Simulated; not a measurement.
BSi₂H₇: single-point calculation

The run: single-point calculation of BSi₂H₇. Method and program: RKS B3LYP-D4/def2-TZVPP.

The geometry is a minimum found at another level. The geometry comes from this level: PBE0-D4/def2-TZVP.

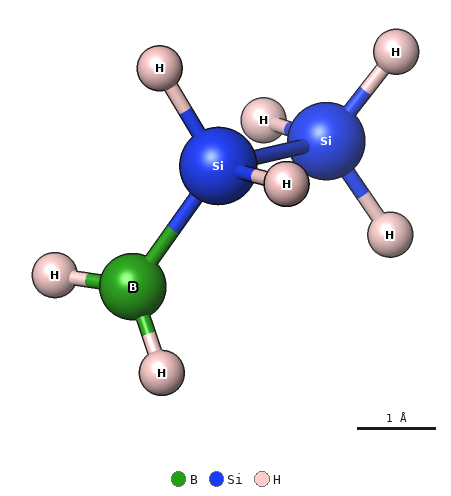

The input geometry (ball-and-stick view, seen at a tilt).

## Summary

| quantity | value |
| --- | --- |
| outcome | converged |
| total energy | −16546.8654 eV |
| mean-field energy | −16546.5585 eV |
| dispersion energy | −0.3069 eV |
| SCF solution under orbital rotations | stable |
| hardware | 2 threads of Arm Neoverse V1, 23 GiB of memory available, shared host |
| wall time | 3 s (CPU time 5.8 s) |
| peak memory | 0.34 GiB |

## Input
```yaml
crystal:
  periodic: [false, false, false]
  atoms:
    - {symbol: B, position_ang: [-1.660138, 0.528030, -0.761636]}
    - {symbol: Si, position_ang: [0.205162, 0.972617, -0.234034]}
    - {symbol: Si, position_ang: [0.989724, -1.049126, 0.686472]}
    - {symbol: H, position_ang: [-2.560895, 0.634383, 0.016972]}
    - {symbol: H, position_ang: [-1.897673, 0.049008, -1.830666]}
    - {symbol: H, position_ang: [0.325300, 2.014612, 0.823522]}
    - {symbol: H, position_ang: [1.108669, 1.321497, -1.365676]}
    - {symbol: H, position_ang: [0.929646, -2.138441, -0.324449]}
    - {symbol: H, position_ang: [0.160347, -1.443011, 1.856577]}
    - {symbol: H, position_ang: [2.399858, -0.889568, 1.132918]}
basis:
  gaussian: {orbitals: def2-TZVPP}
hamiltonian: {xc: {name: B3LYP}, dispersion: d4}
```

Command:
```bash
dft run in.yaml --threads 2 --pin off --events-out ev --progress --plain --max-ram 4352MiB
```

## The program's output
```
Functional definition: B3LYP
  name "B3LYP"
  cite "Stephens, Devlin, Chabalowski & Frisch, J. Phys. Chem. 98, 11623 (1994) doi:10.1021/j100096a001"
  cite "Becke, Phys. Rev. A 38, 3098 (1988) doi:10.1103/PhysRevA.38.3098"
  cite "Lee, Yang & Parr, Phys. Rev. B 37, 785 (1988) doi:10.1103/PhysRevB.37.785"
  cite "Vosko, Wilk & Nusair, Can. J. Phys. 58, 1200 (1980) doi:10.1139/p80-159"
  parameter a0 = 0.2
  parameter ax = 0.72
  parameter ac = 0.81
  exchange = (1 - a0 - ax)*slater_x + ax*b88_x + a0*exact_x
  correlation = (1 - ac)*vwn_rpa_c + ac*lyp_c
1164 factors; their error is unknown
mean field evaluation 1: about -16544.9529 eV, gradient 2.1e1 eV
mean field evaluation 2: about -16545.6872 eV, gradient 1.5e1 eV
mean field evaluation 4: about -16546.5424 eV, gradient 8.4e-1 eV
mean field evaluation 8: about -16546.5581 eV, gradient 2.9e-1 eV
mean field -16546.55822671 eV, -608.0747991715 hartree, gradient 7.9e-5 eV, S^2 0.000000; 0 other end points of the search recorded, 0 dependent functions left out
reference -16546.55852524 eV, -608.0748101425 hartree; 20, 20 occupied and 193, 193 virtual orbitals, 1164 factors
Total energy: -16546.86541848 eV, -608.0860882611 hartree
```
